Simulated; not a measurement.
**Rb3Bi: a listed cell, distorted in several ways**

Method: DFT PBE, scalar-relativistic, plane waves, PAW.

### 1 Starting point

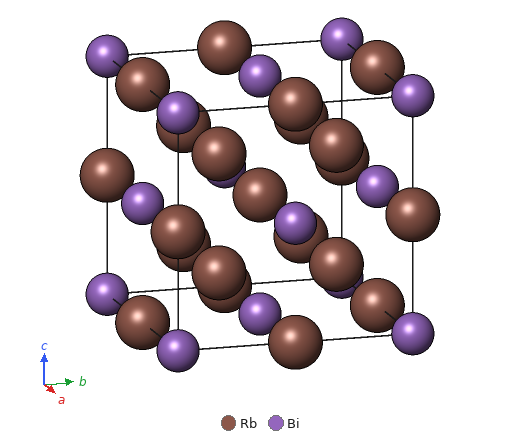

The starting structure, seen slightly off an axis (rubidium brown, bismuth purple). Atoms on the faces are drawn again on the opposite ones. The cell drawn here is the conventional one, which holds 4 of the cells typed in the input.

As a file:

```cif
data_structure
_symmetry_space_group_name_H-M 'P 1'
_symmetry_Int_Tables_number 1
_cell_length_a 6.3758
_cell_length_b 6.3758
_cell_length_c 6.3758
_cell_angle_alpha 60.000
_cell_angle_beta 60.000
_cell_angle_gamma 60.000
_cell_volume 183.27
loop_
_atom_site_label
_atom_site_type_symbol
_atom_site_fract_x
_atom_site_fract_y
_atom_site_fract_z
_atom_site_occupancy
Rb1 Rb 0.75000 0.75000 0.75000 1
Rb2 Rb 0.50000 0.50000 0.50000 1
Rb3 Rb 0.25000 0.25000 0.25000 1
Bi1 Bi 0.00000 0.00000 0.00000 1
```

The structure comes from the Materials Project (structure only).

### 2 Substitution of an element: Bi → Sb, probe on a coarse mesh

What differs from the listed cell: Sb takes all sites of Bi, and lengths are scaled by 0.993 as a first guess of the size; strain xx, yy, zz, yz, xz, xy = -2.6, -2.6, -2.6, +0.0, +0.0, +0.0 %.

input.yaml reads:

```yaml
crystal:
  lattice:
    - [0.0, 4.3601818171, 4.3601818171]
    - [4.3601818171, 0.0, 4.3601818171]
    - [4.3601818171, 4.3601818171, 0.0]
  atoms:
    - { symbol: Rb, position: [0.75, 0.75, 0.75] }
    - { symbol: Rb, position: [0.5, 0.5, 0.5] }
    - { symbol: Rb, position: [0.25, 0.25, 0.25] }
    - { symbol: Sb, position: [0.0, 0.0, 0.0] }
basis:
  ecutwfc: 420
kpoints:
  mp_grid: { grid: [4, 4, 4] }
hamiltonian:
  xc: pbe
scf:
  occupations: { method: gaussian, width: 0.1 }
output:
  forces: true
  stress: true
  eigenvalues: true
```

**Question.** How long does this run take on 1 thread of an x86-64 CPU, shared host, and how much memory does it need?

About 2.6 s, with a peak of 0.46 GiB.
